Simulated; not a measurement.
# Na_i (void) in CaO (Fm-3m), charge +1

How does the lattice of CaO (Fm-3m) respond to Na_i (void) at charge +1, and which states lie at the filling edge? The model is a cell of 54 host atoms with 1 Na put in.

Calculated with an electronic-structure code; plane-wave PAW DFT, r2SCAN; relaxation and single points of a defect supercell at fixed charge in a uniform background.

## (1) Starting point

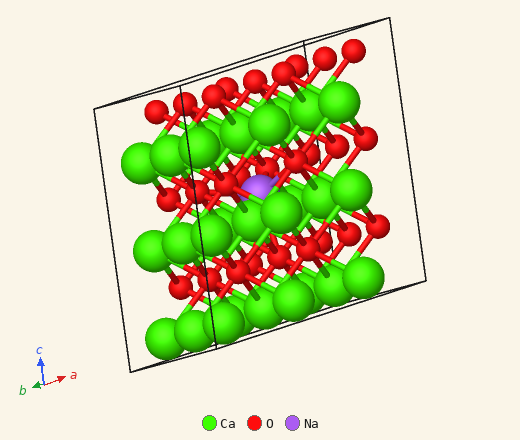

The starting structure, seen from a free direction (calcium green, oxygen red, sodium purple). Bonds to atoms that aren't drawn are left out.

The cell holds 55 atoms: 27 Ca, 27 O and 1 Na. Its edges and angles: a = 10.173 Å, b = 10.173 Å, c = 10.173 Å, α = 60.0°, β = 60.0°, γ = 60.0°. It derives from CaO (space group Fm-3m). Nearest the centre at fractional (0.083, 0.750, 0.750): Na55 at 0.00 Å, O54 at 2.08 Å, Ca17 at 2.08 Å, Ca5 at 2.08 Å, O16 at 2.08 Å, O12 at 2.08 Å, Ca13 at 2.08 Å, Ca35 at 2.08 Å. The cell carries charge +1.

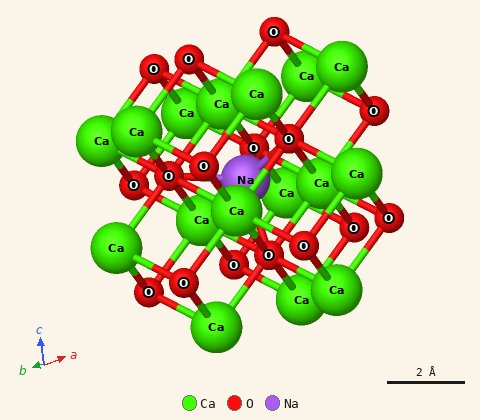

The atoms within 5 Å of the centre.

Known beforehand: the electronic dielectric constant, 3.85, and the static one, 16.67, computed on the host (DFPT, PBEsol, on the r2SCAN cell), and a cell off the functional's own equilibrium shifts the ionic part.

The cell's shortest repeat is 10.2 Å.

## (2) Relaxation, r2SCAN

Random displacements of about 0.05 Å break the site symmetry at the start, so that the relaxation can reach a distorted minimum if there is one. Forces are taken at one point at (¼, ¼, ¼). The cell holds 1 electron fewer than the neutral one, with a uniform background that keeps it neutral on the whole.

Input file qp1.relax/input.yaml:

```yaml
crystal:
  lattice:
    - [0.0, 7.19307716, 7.19307716]
    - [7.19307716, 0.0, 7.19307716]
    - [7.19307716, 7.19307716, 0.0]
  atoms:
    - { symbol: Ca, position: [0.0, 0.0, 0.0] }
    - { symbol: O, position: [0.16666667, 0.16666667, 0.16666667] }
    - { symbol: Ca, position: [0.0, 0.0, 0.33333333] }
    - { symbol: O, position: [0.16666667, 0.16666667, 0.5] }
    - { symbol: Ca, position: [0.0, 0.0, 0.66666667] }
    - { symbol: O, position: [0.16666667, 0.16666667, 0.83333333] }
    - { symbol: Ca, position: [0.0, 0.33333333, 0.0] }
    - { symbol: O, position: [0.16666667, 0.5, 0.16666667] }
    - { symbol: Ca, position: [0.0, 0.33333333, 0.33333333] }
    - { symbol: O, position: [0.16666667, 0.5, 0.5] }
    - { symbol: Ca, position: [0.0, 0.33333333, 0.66666667] }
    - { symbol: O, position: [0.16666667, 0.5, 0.83333333] }
    - { symbol: Ca, position: [0.0, 0.66666667, 0.0] }
    - { symbol: O, position: [0.16666667, 0.83333333, 0.16666667] }
    - { symbol: Ca, position: [0.0, 0.66666667, 0.33333333] }
    - { symbol: O, position: [0.16666667, 0.83333333, 0.5] }
    - { symbol: Ca, position: [0.0, 0.66666667, 0.66666667] }
    - { symbol: O, position: [0.16666667, 0.83333333, 0.83333333] }
    - { symbol: Ca, position: [0.33333333, 0.0, 0.0] }
    - { symbol: O, position: [0.5, 0.16666667, 0.16666667] }
    - { symbol: Ca, position: [0.33333333, 0.0, 0.33333333] }
    - { symbol: O, position: [0.5, 0.16666667, 0.5] }
    - { symbol: Ca, position: [0.33333333, 0.0, 0.66666667] }
    - { symbol: O, position: [0.5, 0.16666667, 0.83333333] }
    - { symbol: Ca, position: [0.33333333, 0.33333333, 0.0] }
    - { symbol: O, position: [0.5, 0.5, 0.16666667] }
    - { symbol: Ca, position: [0.33333333, 0.33333333, 0.33333333] }
    - { symbol: O, position: [0.5, 0.5, 0.5] }
    - { symbol: Ca, position: [0.33333333, 0.33333333, 0.66666667] }
    - { symbol: O, position: [0.5, 0.5, 0.83333333] }
    - { symbol: Ca, position: [0.33333333, 0.66666667, 0.0] }
    - { symbol: O, position: [0.5, 0.83333333, 0.16666667] }
    - { symbol: Ca, position: [0.33333333, 0.66666667, 0.33333333] }
    - { symbol: O, position: [0.5, 0.83333333, 0.5] }
    - { symbol: Ca, position: [0.33333333, 0.66666667, 0.66666667] }
    - { symbol: O, position: [0.5, 0.83333333, 0.83333333] }
    - { symbol: Ca, position: [0.66666667, 0.0, 0.0] }
    - { symbol: O, position: [0.83333333, 0.16666667, 0.16666667] }
    - { symbol: Ca, position: [0.66666667, 0.0, 0.33333333] }
    - { symbol: O, position: [0.83333333, 0.16666667, 0.5] }
    - { symbol: Ca, position: [0.66666667, 0.0, 0.66666667] }
    - { symbol: O, position: [0.83333333, 0.16666667, 0.83333333] }
    - { symbol: Ca, position: [0.66666667, 0.33333333, 0.0] }
    - { symbol: O, position: [0.83333333, 0.5, 0.16666667] }
    - { symbol: Ca, position: [0.66666667, 0.33333333, 0.33333333] }
    - { symbol: O, position: [0.83333333, 0.5, 0.5] }
    - { symbol: Ca, position: [0.66666667, 0.33333333, 0.66666667] }
    - { symbol: O, position: [0.83333333, 0.5, 0.83333333] }
    - { symbol: Ca, position: [0.66666667, 0.66666667, 0.0] }
    - { symbol: O, position: [0.83333333, 0.83333333, 0.16666667] }
    - { symbol: Ca, position: [0.66666667, 0.66666667, 0.33333333] }
    - { symbol: O, position: [0.83333333, 0.83333333, 0.5] }
    - { symbol: Ca, position: [0.66666667, 0.66666667, 0.66666667] }
    - { symbol: O, position: [0.83333333, 0.83333333, 0.83333333] }
    - { symbol: Na, position: [0.083333, 0.75, 0.75] }
  host:
    repeats: [3, 3, 3]
    atoms:
      - { symbol: Ca, position: [0.0, 0.0, 0.0] }
      - { symbol: O, position: [0.5, 0.5, 0.5] }
total_charge: 1
basis:
  ecutwfc: 500
  xc_grid: 2
hamiltonian:
  xc: r2scan
  pseudopotentials: { kind: paw, paw: { folder: soft_1 } }
kpoints:
  mp_grid: { grid: [1, 1, 1], shift: [0.25, 0.25, 0.25] }
scf:
  occupations: { method: fixed }
  max_iter: 60
output:
  forces: true
  charged_corrections:
    epsilon: 3.85
    static_epsilon: 16.67
    defect_position: [0.083333, 0.75, 0.75]
relax:
  f_tol: 0.02
  max_steps: 80
  random_displacement: { amplitude: 0.05, seed: 925 }
checkpoint:
  write: "../qp1.relax.run"
  compress: false
  write_wavefunctions: true
  write_every: 100000
```

The run is started by

```bash
$ dft run input.yaml --threads 4 --pin off --max-ram 7536MiB --backend cpu --events-out ev --progress --plain --runs-dir out
```

Numbers of over 12 decimals in the logs are rounded to 6 here.

Output:

```text
[... repeated set-up lines and file paths are left out, and long positions are rounded to six places ...]
Engine: dft, aarch64-unknown-linux-gnu
Pseudopotentials: kind: paw
Pseudopotential: Ca, paw, valence charge 10, recommended cutoff 500 eV (meta_gga), soft_1/Ca.paw
Pseudopotential: O, paw, valence charge 6, recommended cutoff 500 eV (meta_gga), soft_1/O.paw
Pseudopotential: Na, paw, valence charge 9, recommended cutoff 500 eV (meta_gga), soft_1/Na.paw
Functional definition: r2SCAN
  parameter k0 = 0.174
  parameter k1 = 0.065
  parameter a1 = 4.9479
  exchange = r2scan_x(k0 = k0, k1 = k1, a1 = a1)
  correlation = r2scan_c
Crystal: 55 atoms, lattice volume = 744.345 Å³
Basis set: ecut = 500 eV, 18883 PW (Γ), exchange–correlation on 150×150×150 points (8 copies of the dense FFT grid, shifted against one another)
Bands: 275, of which v1, the nominal top of the filled ones, is band 220 counted from 1 (219 counted from 0)
Symmetry: 1 space group operations
k-points: 1
Non-local potential: Ca, projectors of the file, l = 0: 3, l = 1: 2, l = 2: 2
Non-local potential: O, projectors of the file, l = 0: 2, l = 1: 2, l = 2: 1
Non-local potential: Na, projectors of the file, l = 0: 3, l = 1: 2, l = 2: 1
PAW form: soft (Blöchl's): semilocal exchange-correlation on the pseudo side does not see the compensation charge
PAW frozen core: Ca, regenerated for the run's functional (the file was generated under x = pbe(κ = 0.804, μ = 0.219515), c = pbe(β = 0.066725))
PAW frozen core: O, regenerated for the run's functional (the file was generated under x = pbe(κ = 0.804, μ = 0.219515), c = pbe(β = 0.066725))
PAW frozen core: Na, regenerated for the run's functional (the file was generated under x = pbe(κ = 0.804, μ = 0.219515), c = pbe(β = 0.066725))
PAW one-centre angular grid: Ca, 302 points (default); XC on 160 Gauss nodes
PAW one-centre angular grid: O, 302 points (default); XC on 160 Gauss nodes
PAW one-centre angular grid: Na, 302 points (default); XC on 317 of its mesh's 2451 points in the sphere
Initial density: superposition of atomic densities (chi_scale 0.1, normalization cell, long waves kept (reshape's long-wave potential 0.20 eV rms))
Initial wavefunctions: pseudopotential atomic-orbital guess
Functional: x = r2scan, c = r2scan; τ floored in thin density (d = 2e-4 eV/Å³)
SCF iter   1: F=—  HF=-66137.761869 eV  |F-HF|=—  |Δ(HF+E_count)|=         —  Δρ=8.84e-2  dr2=5.37e1  dr2_τ=1.30e0  ethr=3.10e-3  ⟨swp⟩=8.0  Hψ=869  notcnv=0  defer=54
preconditioner: auto → Resta (q_TF=auto, 2.499 Å⁻¹)  ε∞=3.1  [insulator: Δε(μ)=2.693 eV  Ē_g=18.260 eV  n_scr=180 (ndim 8)  ℏωp=26.5 eV  f_vac=0.000  ε∞_Penn≈3.1]
SCF iter   2: F=—  HF=-66131.867982 eV  |F-HF|=—  |Δ(HF+E_count)|=    5.89e0  Δρ=3.69e-2  dr2=1.14e1  dr2_τ=1.61e0  ethr=3.10e-3  ⟨swp⟩=4.0  Hψ=531  notcnv=0  defer=51
SCF iter   3: F=—  HF=-66131.457470 eV  |F-HF|=—  |Δ(HF+E_count)|=   4.11e-1  Δρ=1.80e-2  dr2=2.52e0  dr2_τ=1.86e-1  ethr=2.59e-3  ⟨swp⟩=3.0  Hψ=358  notcnv=0  defer=52
SCF iter   4: F=—  HF=-66132.355978 eV  |F-HF|=—  |Δ(HF+E_count)|=   8.99e-1  Δρ=5.77e-3  dr2=2.38e-1  dr2_τ=1.48e-2  ethr=5.73e-4  ⟨swp⟩=3.0  Hψ=521  notcnv=0  defer=51
SCF iter   5: F=—  HF=-66132.414229 eV  |F-HF|=—  |Δ(HF+E_count)|=   5.83e-2  Δρ=2.77e-3  dr2=4.61e-2  dr2_τ=5.58e-3  ethr=5.41e-5  ⟨swp⟩=4.0  Hψ=435  notcnv=0  defer=53
SCF iter   6: F=—  HF=-66132.405949 eV  |F-HF|=—  |Δ(HF+E_count)|=   8.28e-3  Δρ=4.44e-4  dr2=7.88e-4  dr2_τ=1.54e-4  ethr=1.05e-5  ⟨swp⟩=2.0  Hψ=411  notcnv=0  defer=51
SCF iter   7: F=—  HF=-66132.408649 eV  |F-HF|=—  |Δ(HF+E_count)|=   2.70e-3  Δρ=1.36e-4  dr2=9.20e-5  dr2_τ=1.39e-5  ethr=1.79e-7  ⟨swp⟩=2.0  Hψ=496  notcnv=0  defer=53
SCF iter   8: F=—  HF=-66132.408686 eV  |F-HF|=—  |Δ(HF+E_count)|=   3.68e-5  Δρ=7.70e-5  dr2=3.34e-5  dr2_τ=4.39e-6  ethr=2.09e-8  ⟨swp⟩=2.0  Hψ=449  notcnv=0  defer=53
SCF iter   9: F=-66132.408681 eV  HF=-66132.408680 eV  |F-HF|=3.31e-7  |Δ(HF+E_count)|=   5.24e-6  Δρ=1.07e-5  dr2=3.92e-7  dr2_τ=9.99e-8  ethr=2.27e-9  ⟨swp⟩=3.0  Hψ=838  notcnv=0
SCF 1 converged in 9 iterations: F = -66132.408681 eV  dr2 = 3.92e-7
  greatest PAW one-centre occupation: 1.002 electrons in one spin orbital (limit 2), on the Na atom at site 54 (counted from 0), in its partial waves of l = 0
relax step   1: F+E_penalty+E_count = -66132.40868080 eV  Δ(F+E_penalty+E_count) = +0.000e0 eV  max|allowed force component| = 4.122e0 eV/Å  Δτ_max = 0.0000 Å  (9 SCF iters, dr2 threshold 1.00e-5 eV, accepted)
[... the SCF cycles and remarks between the steps are left out from here to the last step ...]
relax step   2: F+E_penalty+E_count = -66134.93383419 eV  Δ(F+E_penalty+E_count) = -2.525e0 eV  max|allowed force component| = 1.236e0 eV/Å  Δτ_max = 0.1949 Å  (6 SCF iters, dr2 threshold 1.00e-4 eV, accepted)
relax step   3: F+E_penalty+E_count = -66135.39251484 eV  Δ(F+E_penalty+E_count) = -4.587e-1 eV  max|allowed force component| = 4.245e-1 eV/Å  Δτ_max = 0.0983 Å  (6 SCF iters, dr2 threshold 9.55e-5 eV, accepted)
relax step   4: F+E_penalty+E_count = -66135.49936774 eV  Δ(F+E_penalty+E_count) = -1.069e-1 eV  max|allowed force component| = 5.005e-2 eV/Å  Δτ_max = 0.0672 Å  (6 SCF iters, dr2 threshold 1.62e-5 eV, accepted)
SCF iter   1: F=—  HF=-66135.499167 eV  |F-HF|=—  |Δ(HF+E_count)|=         —  Δρ=3.31e-4  dr2=4.66e-4  dr2_τ=9.10e-3  ethr=1.66e-6  ⟨swp⟩=5.0  Hψ=601  notcnv=0  defer=53
SCF iter   2: F=—  HF=-66135.499058 eV  |F-HF|=—  |Δ(HF+E_count)|=   1.09e-4  Δρ=1.48e-4  dr2=1.01e-4  dr2_τ=1.55e-5  ethr=1.06e-7  ⟨swp⟩=2.0  Hψ=514  notcnv=0  defer=53
SCF iter   3: F=—  HF=-66135.499077 eV  |F-HF|=—  |Δ(HF+E_count)|=   1.92e-5  Δρ=6.40e-5  dr2=2.39e-5  dr2_τ=3.82e-6  ethr=2.29e-8  ⟨swp⟩=2.0  Hψ=446  notcnv=0  defer=49
SCF iter   4: F=—  HF=-66135.500520 eV  |F-HF|=—  |Δ(HF+E_count)|=   1.44e-3  Δρ=1.44e-5  dr2=1.23e-6  dr2_τ=2.27e-7  ethr=5.44e-9  ⟨swp⟩=2.0  Hψ=446  notcnv=0  defer=49
SCF iter   5: F=—  HF=-66135.500521 eV  |F-HF|=—  |Δ(HF+E_count)|=   7.04e-7  Δρ=4.49e-6  dr2=1.05e-7  dr2_τ=1.96e-8  ethr=2.80e-10  ⟨swp⟩=2.0  Hψ=446  notcnv=0  defer=49
SCF iter   6: F=-66135.500521 eV  HF=-66135.500521 eV  |F-HF|=4.19e-9  |Δ(HF+E_count)|=   5.62e-8  Δρ=1.70e-6  dr2=1.41e-8  dr2_τ=2.06e-9  ethr=2.27e-11  ⟨swp⟩=4.0  Hψ=793  notcnv=0
SCF 5 converged in 6 iterations: F = -66135.500521 eV  dr2 = 1.41e-8
relax step   5: F+E_penalty+E_count = -66135.50052071 eV  Δ(F+E_penalty+E_count) = -1.153e-3 eV  max|allowed force component| = 1.038e-2 eV/Å  Δτ_max = 0.0091 Å  (6 SCF iters, accepted)
NSCF: frozen V_eff on 1 k-points
the band table was solved once a step of the walk had ended and its energy, with any forces and stress, was formed, with the checks that follow a solve (1262 applications of the Hamiltonian). They found nothing against the state; [...]
iter 1 solved again at ethr=3.11e-12 eV; its pass at ethr=3.10e-3 eV (dr2=1.37e-8 eV) is discarded
SCF iter   1: F=—  HF=-66135.500521 eV  |F-HF|=—  |Δ(HF+E_count)|=         —  Δρ=1.70e-6  dr2=1.41e-8  dr2_τ=2.06e-9  ethr=3.11e-12  ⟨swp⟩=3.0  Hψ=984  notcnv=0
SCF iter   2: F=-66135.500521 eV  HF=-66135.500521 eV  |F-HF|=8.73e-10  |Δ(HF+E_count)|=  5.38e-10  Δρ=7.32e-7  dr2=2.34e-9  dr2_τ=5.98e-10  ethr=3.11e-12  ⟨swp⟩=3.0  Hψ=580  notcnv=0
SCF 6 converged in 2 iterations: F = -66135.500521 eV  dr2 = 2.34e-9
NSCF: frozen V_eff on 1 k-points
the band table was solved once a step of the walk had ended and its energy, with any forces and stress, was formed, with the checks that follow a solve (874 applications of the Hamiltonian). They found nothing against the state; [...]
SCF converged after 2 iterations
Free energy (F): -66135.500521 eV
Harris-Foulkes:  -66135.500521 eV  (|F-HF|=8.73e-10)
Internal energy: -66135.500521 eV  (E = F + TS)
E sigma→0 (E₀):  -66135.500521 eV
Fermi energy:    7.502459 eV
--- Per-component energies (eV) ---
  E_band       = -3156.073008
  E_kinetic    = 11640.283932
  E_local      = -25256.633563  (includes V_loc(G=0)·N_el)
  E_nonlocal   = 4096.279775
  E_hartree    = 8418.087814
  E_xc         = -5436.868614
  E_vxc        = -7743.615345  (∫ρ·V_xc dr)
  E_paw        = -28265.099988  (= ΣΔE_a)
  E_vpaw       = -3204.781133  (= ΣTr[D̂ρ^β])
  E_aug_tail   = 0.007079  (compensation charges beyond the density's cutoff)
  E_vtau       = 476.209846  (kinetic-family band-sum trace: ∫τ·v_τ [+ j·A + Jᵃ·Aᵃ] dr)
  E_ewald      = -31324.710309
  E_core_change = -6.846647  (= ΣΔE_core)
  E_smearing   = -0.000000  (= −TS)
  E_closure    = -0.000000  (closes the sum)
  E_deformation_potential = 19.627022  (in the stress; not in F)
  Σ components = -66135.500521   (vs F -66135.500521, Δ=0.00e0)
--- Forces (eV/Å), atoms counted from 1 ---
  atom   1  Ca    -0.00073708     0.00013149     0.00006479
  atom   2  O     -0.00010426     0.00019668     0.00065062
  [... 2 atoms left out ...]
  atom   5  Ca    -0.00318627     0.00424559    -0.00291230
  [... 6 atoms left out ...]
  atom  12  O     -0.00400980     0.00388863    -0.00387515
  atom  13  Ca    -0.00074863    -0.00274756     0.00337849
  [... 2 atoms left out ...]
  atom  16  O     -0.00567838    -0.00667538     0.00704659
  atom  17  Ca     0.00262260     0.00164348     0.00237364
  atom  18  O      0.00304128     0.00190970     0.00307280
  [... 16 atoms left out ...]
  atom  35  Ca     0.00265379    -0.00249940    -0.00031667
  [... 12 atoms left out ...]
  atom  48  O     -0.00077165     0.00032376    -0.00028431
  [... 5 atoms left out ...]
  atom  54  O      0.01043383    -0.01002940    -0.00906272
  atom  55  Na    -0.00243373     0.00969914     0.00532825
  max |Σ_I F_I| component: 3.05e-2 eV/Å
--- Charged-cell corrections in eV (Makov–Payne, q = +1.000 e, ε = 16.670) ---
  F (periodic)     = -66135.500521  (uncorrected; the corrections below are reported, never added to it)
  E_corr1          = +0.137647  (monopole, q²α_M/2εL)
  F Makov-Payne    = -66135.362873  (F + E_corr1; no measured alignment; for a localised charge, not one spread in a band: unchecked)
  no potential alignment in this run, which stands beside a crystal: run the host's input off dft write-host-input, and read the two finished runs by dft place-levels (neither reads a slab, a wire or a sheet, whose cell leaves a vacuum)
--- Band table (eV) ---
  k-point 0: bands = ["-45.4469", "-31.7130", "-31.7093", "-31.7067", [... 267 left out ...] "15.9652", "16.0326", "16.0326", "16.1094"]
--- Relaxed structure (5 steps of the walk, 5 accepted, 0 SCFs on fresh bases) ---
  F+E_penalty+E_count = -66135.50052071 eV   max|allowed force component| = 1.038e-2 eV/Å
  atoms:
    - { symbol: Ca, position: [0.000900, 0.000330, 0.000173] }
    - { symbol: O, position: [0.166491, 0.167156, 0.166998] }
    [... 2 atoms left out ...]
    - { symbol: Ca, position: [-0.010775, 0.033199, 0.655599] }
    [... 6 atoms left out ...]
    - { symbol: O, position: [0.168054, 0.496700, 0.834418] }
    - { symbol: Ca, position: [-0.010704, 0.655749, 0.032938] }
    [... 2 atoms left out ...]
    - { symbol: O, position: [0.168061, 0.834570, 0.496494] }
    - { symbol: Ca, position: [-0.010852, 0.655644, 0.655508] }
    - { symbol: O, position: [0.168021, 0.834509, 0.834383] }
    [... 16 atoms left out ...]
    - { symbol: Ca, position: [0.366532, 0.655764, 0.655682] }
    [... 12 atoms left out ...]
    - { symbol: O, position: [0.832738, 0.499278, 0.832173] }
    [... 5 atoms left out ...]
    - { symbol: O, position: [0.830165, 0.834562, 0.834412] }
    - { symbol: Na, position: [0.083347, 0.750113, 0.749786] }
```

Elapsed: 95 s, on 4 threads of Arm Neoverse V1, shared host; peak memory 1.9 GiB; 6 min of CPU time.

Relaxation path:

```
step  energy less that of the first step (eV)  largest force component (eV/Å)
   1                                   0.0000                          4.1224
   2                                  -2.5252                          1.2363
   3                                  -2.9838                          0.4245
   4                                  -3.0907                          0.0500
   5                                  -3.0918                          0.0104
```

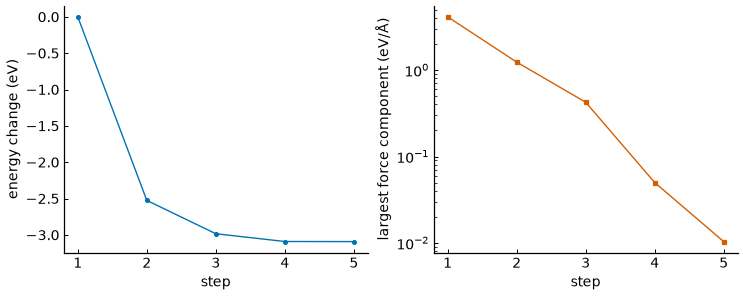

Energy and largest force along the relaxation.

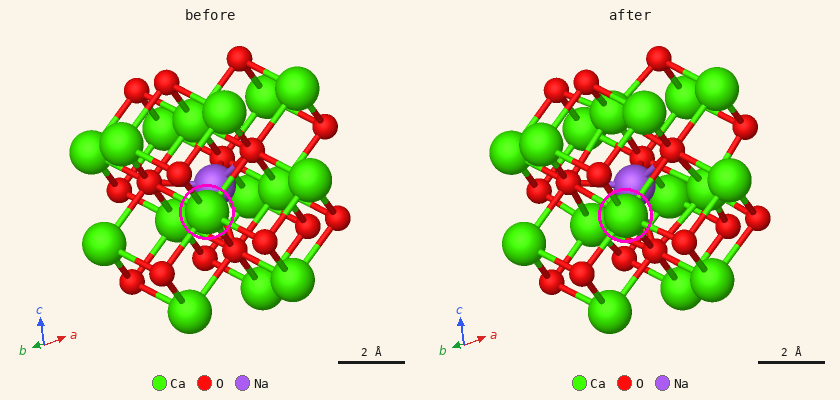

Before and after: the atoms that start within 5 Å of the centre. Ca17, which moves most, is ringed if it is among them.

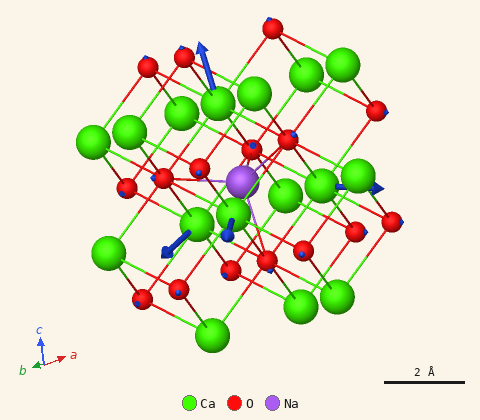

Displacements in the relaxation from the typed sites near the centre, exaggerated, the mean shift taken out; the longest in the cell stands for 0.28 Å.

The atoms that moved most (Å, from the sites as typed, ahead of the random displacement, the mean shift of all atoms taken out):

```
atom      dx      dy      dz  length
Ca17  -0.160  -0.159  -0.160   0.276
 Ca5   0.159  -0.158   0.159   0.275
Ca13   0.158   0.159  -0.158   0.274
Ca35  -0.158   0.159   0.158   0.274
 O16  -0.017  -0.016   0.017   0.029
 O54   0.016  -0.016  -0.016   0.028
 O12  -0.016   0.017  -0.016   0.028
 O18   0.016   0.016   0.016   0.028
```

The largest force component ends at 0.0104 eV/Å, within the tolerance of 0.02 eV/Å. The energy fell by 3.09 eV, counted from the randomly displaced start.

Neighbours of Na55 at the end:

```
atom  distance (Å)
 O54         2.103
 O16         2.104
 O12         2.105
 O18         2.107
Ca17         2.350
 Ca5         2.351
Ca13         2.352
Ca35         2.352
```

[end of part 1 of 2]

[Logs are printed without paths, hosts, clocks, repeated set-up lines and the standing remarks that a program may print on its own settings, such as how far it seeks lower states.]

[Hosts, paths, dates, database ids (printed as entryN), source tags and the programs' standing remarks are cut or masked in the printed files.]

[A defect's name tells the site on which it was built; relaxed atoms can leave that site.]

[For some hosts the program warned that the k-mesh of the response run may be too coarse for force constants and the static dielectric constant; such warnings are not shown here.]
